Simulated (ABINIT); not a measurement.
# Band structure of WO₃

WO₃ (space group Pm3̄m, No. 221), a = 3.806 Å. The plot shows bands computed with LDA in ABINIT (a plane-wave cutoff of 980 eV). Dots are the computed points. Zero is the top of the valence band.

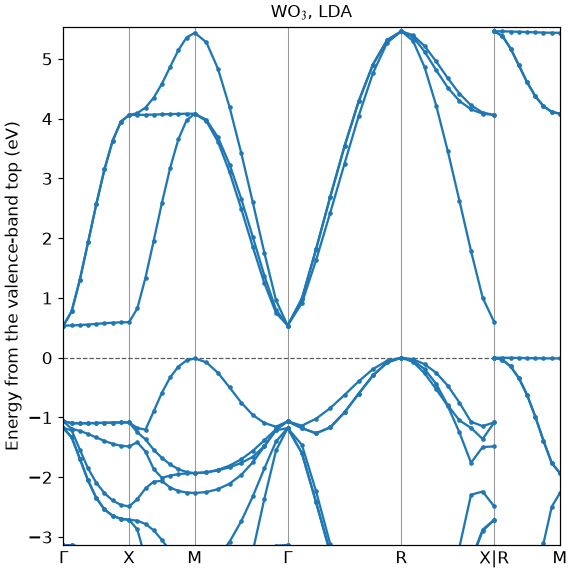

## Read from the plot

1. Where on the path does the valence band peak?
2. Where is the bottom of the conduction band?
3. Is the gap on this path direct, and how large is it?

## Answers

1. At R. Another maximum, at M, lies only 12 meV lower.
2. At Γ.
3. Indirect, 0.54 eV; the smallest vertical gap is 1.60 eV.

No spin–orbit coupling is included, which for W changes the bands noticeably. The structure is taken as given: this run doesn't tell whether it is the form that the compound takes at room conditions.

Wall times in the study that this comes from, which may hold more runs than are used here (ABINIT, LDA, WO3, 4 atoms, cutoff 36 Ha), all on 4 MPI ranks of Arm Neoverse V1, shared host:

| run | k-mesh | wall time |
| --- | --- | --- |
| SCF | 6×6×6 | 23 s |
| bands | – | 25 s |

Each time is that of one step. Some steps read the files of earlier runs, which need not all be listed here.
